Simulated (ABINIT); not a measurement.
# BeTe (F-43m): G0W0 with and without spin-orbit coupling

Wanted: the effect of spin-orbit coupling on the quasiparticle gap of BeTe (F-43m).

Main program and level: ABINIT 10.8.3; PBE and many-body steps on it, plane waves.

**Experimental background.**

- Gap 2.7 eV: absolute (indirect, Gamma to X) gap; bulk crystal (quoted from earlier experiment) (quoted in “The band structure of BeTe - a combined experimental and theoretical study”, 1997, arxiv:cond-mat/9712266).

- Gap 2.8 eV: absolute (indirect, Gamma to X) gap, second literature value; film (quoted from earlier experiment) (quoted in “The band structure of BeTe - a combined experimental and theoretical study”, 1997, arxiv:cond-mat/9712266).

Most raw output is cut from this account.

**1. The structure**

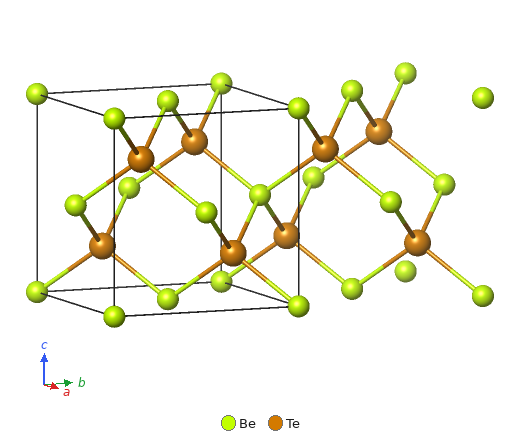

Start, viewed slightly off an axis; beryllium green, tellurium orange. 1×2×1 cells are drawn. This picture shows the conventional cell, with its axes. Bonds to atoms that aren't drawn are left out. Some periodic images of atoms are drawn too.

The cell and positions are those that the Materials Project relaxed with its own functionals (PBE, PBE+U or r2SCAN), kept fixed. Spin-orbit coupling is left out unless a step names it.

**2. Empty states on the mesh, 4×4×4 mesh, 106 bands**

This step: ABINIT 10.8.3; DFT, PBE, plane waves, norm-conserving pseudopotentials.

The sums over transitions need many empty states on a uniform mesh; this step solves for them.

The input, run.abi:

```
acell 3*1.0 Angstrom
rprim 
  -0.000000000000 2.831458787600 2.831458787600
  2.831458787600 0.000000000000 2.831458787600
  2.831458787600 2.831458787600 0.000000000000
ntypat 2
znucl 4 52
natom 2
typat 1 2
xred 
  0.000000000000 0.000000000000 0.000000000000
  0.750000000000 0.750000000000 0.750000000000
pp_dirpath "pseudos"
pseudos "Be.upf, Te.upf"
ecut 38
ngkpt 4 4 4
nshiftk 1
shiftk 0 0 0
kptopt 1
chksymbreak 0
irdden 1
istwfk *1
nband 106
prtvol 0
optdriver 6
gwr_task "HDIAGO"
paral_kgb 0
occopt 1
indata_prefix "in"
outdata_prefix "out"
tmpdata_prefix "tmp"
```

Started as:

```bash
$ OMP_NUM_THREADS=1 mpirun -n 8 abinit run.abi > log
```

It took 35 s on 8 MPI ranks of Arm Neoverse V1, shared host; peak memory 5.5 GiB; 4.7 min of CPU time.

This step gave:

```
gap                                                           : 2.028 eV
k of the valence top                                          : 0, 0, 0
k of the conduction bottom                                    : 0.5, 0.5, 0
least direct gap                                              : 3.658 eV
k points computed                                             : 8
lowest point of the top converged band, above the valence top : 79.9339 eV
```

On this mesh the gap is 2.028 eV.

The density comes from a self-consistent run that is not shown.

**3. Screening, 4×4×4 mesh, 98 bands, screening to 149.7 eV**

The RPA dielectric matrix is built and inverted for each q.

This step: RPA screening on PBE, plane waves, norm-conserving pseudopotentials.

run.abi, as its differences from that of step 2:

```diff
@@ -20,10 +20,11 @@
 chksymbreak 0
-irdden 1
 istwfk *1
-nband 106
-prtvol 0
-optdriver 6
-gwr_task "HDIAGO"
-paral_kgb 0
 occopt 1
+irdwfk 1
+optdriver 3
+nband 98
+ecuteps 5.5
+inclvkb 0
+awtr 1
+symchi 1
 indata_prefix "in"
```

The job ended after 12 s (8 MPI ranks; peak memory 1.2 GiB).

Numbers from this step:

```
ε∞ with local fields, on this mesh, along the program's q direction : 7.678
the same without local fields                                       : 8.727
plasma frequency                                                    : 24.65 eV
plane waves in the screening matrix                                 : 169
```

Local fields lower ε∞ by 12 %. On a Γ-centred mesh this coarse the value itself is usually too large, while a short band sum pulls it down.

**4. Scalar-relativistic**

The self-energy is evaluated for the states that the input lists, and the levels follow from it, in one-shot runs by the linearised quasiparticle equation.

This step: G0W0 on PBE, plane waves, norm-conserving pseudopotentials.

run.abi, as its differences from that of step 3:

```diff
@@ -23,8 +23,17 @@
 irdwfk 1
-optdriver 3
+optdriver 4
 nband 98
+gwcalctyp 0
+ecutsigx 38
+symsigma 1
+nkptgw 2
+kptgw 
+  0.0000000000 0.0000000000 0.0000000000
+  0.5000000000 0.5000000000 0.0000000000
+bdgw 
+  8 13
+  9 12
 ecuteps 5.5
-inclvkb 0
-awtr 1
-symchi 1
+irdscr 1
+ppmodel 1
 indata_prefix "in"
```

It took 4.8 s on 8 MPI ranks; peak memory 1.1 GiB; 37 s of CPU time.

This step gave:

```yaml
g0w0_gap_on_the_points_computed: 3.375 eV
starting_gap_on_the_mesh: 2.028 eV
k_of_the_valence_top: 0, 0, 0
k_of_the_conduction_bottom: 0.5, 0.5, 0
z_at_the_valence_top: 0.798
z_at_the_conduction_bottom: 0.811
least_direct_g0w0_gap_on_the_computed_points: 5.291 eV
```

The gap on the mesh goes from 2.03 eV to 3.38 eV, a correction of +1.35 eV.

**5. Empty states on the mesh, 4×4×4 mesh, 204 bands**

This step: DFT, PBE with spin-orbit coupling, plane waves, norm-conserving pseudopotentials.

run.abi, as its differences from that of step 4:

```diff
@@ -15,2 +15,3 @@
 ecut 38
+nspinor 2
 ngkpt 4 4 4
@@ -20,20 +21,10 @@
 chksymbreak 0
+irdden 1
 istwfk *1
+nband 204
+prtvol 0
+optdriver 6
+gwr_task "HDIAGO"
+paral_kgb 0
 occopt 1
-irdwfk 1
-optdriver 4
-nband 98
-gwcalctyp 0
-ecutsigx 38
-symsigma 1
-nkptgw 2
-kptgw 
-  0.0000000000 0.0000000000 0.0000000000
-  0.5000000000 0.5000000000 0.0000000000
-bdgw 
-  8 13
-  9 12
-ecuteps 5.5
-irdscr 1
-ppmodel 1
 indata_prefix "in"
```

Wall time 3.9 min (8 MPI ranks); peak memory 20 GiB; 31 min of CPU time.

Numbers from this step:

```
gap                                                           : 1.734 eV
k of the valence top                                          : 0, 0, 0
k of the conduction bottom                                    : 0.5, 0.5, 0
least direct gap                                              : 3.325 eV
k points computed                                             : 8
lowest point of the top converged band, above the valence top : 79.7323 eV
```

On this mesh the gap is 1.734 eV.

The density comes from a self-consistent run that is not shown, made with spin-orbit coupling and fully relativistic files.

**6. Screening, 4×4×4 mesh, 196 bands, screening to 149.7 eV**

This step: RPA screening on PBE with spin-orbit coupling, plane waves, norm-conserving pseudopotentials.

run.abi, as its differences from that of step 5:

```diff
@@ -21,10 +21,11 @@
 chksymbreak 0
-irdden 1
 istwfk *1
-nband 204
-prtvol 0
-optdriver 6
-gwr_task "HDIAGO"
-paral_kgb 0
 occopt 1
+irdwfk 1
+optdriver 3
+nband 196
+ecuteps 5.5
+inclvkb 0
+awtr 1
+symchi 1
 indata_prefix "in"
```

Elapsed: 97 s, on 8 MPI ranks; peak memory 3.1 GiB; 13 min of CPU time.

This step gave:

* ε∞ with local fields, on this mesh, along the program's q direction: 7.745
* the same without local fields: 8.795
* plasma frequency: 24.65 eV
* plane waves in the screening matrix: 169

**7. With spin-orbit coupling**

This step: G0W0 on PBE with spin-orbit coupling, plane waves, norm-conserving pseudopotentials.

run.abi, as its differences from that of step 6:

```diff
@@ -24,8 +24,17 @@
 irdwfk 1
-optdriver 3
+optdriver 4
 nband 196
+gwcalctyp 0
+ecutsigx 38
+symsigma 0
+nkptgw 2
+kptgw 
+  0.0000000000 0.0000000000 0.0000000000
+  0.5000000000 0.5000000000 0.0000000000
+bdgw 
+  17 26
+  17 24
 ecuteps 5.5
-inclvkb 0
-awtr 1
-symchi 1
+irdscr 1
+ppmodel 1
 indata_prefix "in"
```

The job ended after 2 min (8 MPI ranks; peak memory 2.4 GiB; 16 min of CPU time).

This step gave:

```
G0W0 gap on the points computed              : 3.066 eV
starting gap on the mesh                     : 1.734 eV
k of the valence top                         : 0, 0, 0
k of the conduction bottom                   : 0.5, 0.5, 0
Z at the valence top                         : 0.799
Z at the conduction bottom                   : 0.811
least direct G0W0 gap on the computed points : 4.962 eV
```

Against G0W0 in ABINIT (4×4×4 mesh, 98 bands, screening to 149.7 eV, Godby-Needs plasmon pole), the gap moves by −0.309 eV.

**8. Side by side**

Times are wall times on 8 MPI ranks of Arm Neoverse V1, shared host, good to a factor of about two. A run's time includes the screening step that it read.

```
                     run   mesh  bands  screening cutoff (eV)  DFT gap (eV)  gap on the mesh (eV)  direct (eV)  ε∞ used     time
     scalar-relativistic  4×4×4     98                  149.7         2.028                 3.375        5.291     7.68     16 s
with spin-orbit coupling  4×4×4    196                  149.7         1.734                 3.066        4.962     7.74  3.6 min
```

**9. Results**

- scalar-relativistic: 3.375 eV
- with spin-orbit coupling: 3.066 eV
- known limits: not at the basis limit; exchange with frozen shells missing; screening head approximate; no spin-orbit coupling in some runs; coarse k mesh

**Reading.** With spin-orbit coupling: −0.309 eV against scalar-relativistic, −0.294 eV of it in the start. Against experiment, by with spin-orbit coupling: the gap of 3.07 eV lies +0.37 eV from the measured 2.7 eV (indirect, quoted 1997); the gap of 3.07 eV lies +0.27 eV from the measured 2.8 eV (indirect, quoted 1997). These are gaps on the mesh, at modest bands and cutoff. The calculation has static nuclei and no excitons; a measured gap holds zero-point and thermal motion, which mostly lowers it. Bands and cutoff are finite, so the gap is not at the basis limit. The miss can reach some tenths of an eV and take either sign; the mesh is an error of its own. In the G0W0 runs levels were corrected at 2 k points alone, so a gap called «on the mesh» is the least over those, and an edge elsewhere would be missed. The 4×4×4 mesh is coarse for this cell, which bears on the long-range parts of exchange and screening. The norm-conserving file of at least one element keeps a d shell over frozen s and p shells of the same row. Exchange with those shells is missing from the self-energy, an error of 0.3 to 0.9 eV in cases checked, whose sign depends on which edge lies on those atoms. The long-wavelength limit of the screening leaves out the non-local commutator, which shifts ε∞.

[Paths, hosts, dates, memory and timing lines, banners, echoed tables and standing remarks are left out of the program output.]

[Logs are printed without paths, hosts, clocks, repeated set-up lines and the standing remarks that a program may print on its own settings, such as how far it seeks lower states.]

[Runs of the session that timed out or met a known fault of the program may be left out.]

[Hosts, paths, dates, database ids (printed as entryN), source tags and the programs' standing remarks are cut or masked in the printed files.]

[G0W0 gaps are taken among the corrected bands and points alone; a level outside them can change the order at an edge.]

[Where the unnamed code stands beside ABINIT at settings called matched, ABINIT's density can come from a denser mesh and the files from another edition; pairs whose starting gaps differed by over 0.03 eV were left out, so agreement reads better than it is.]
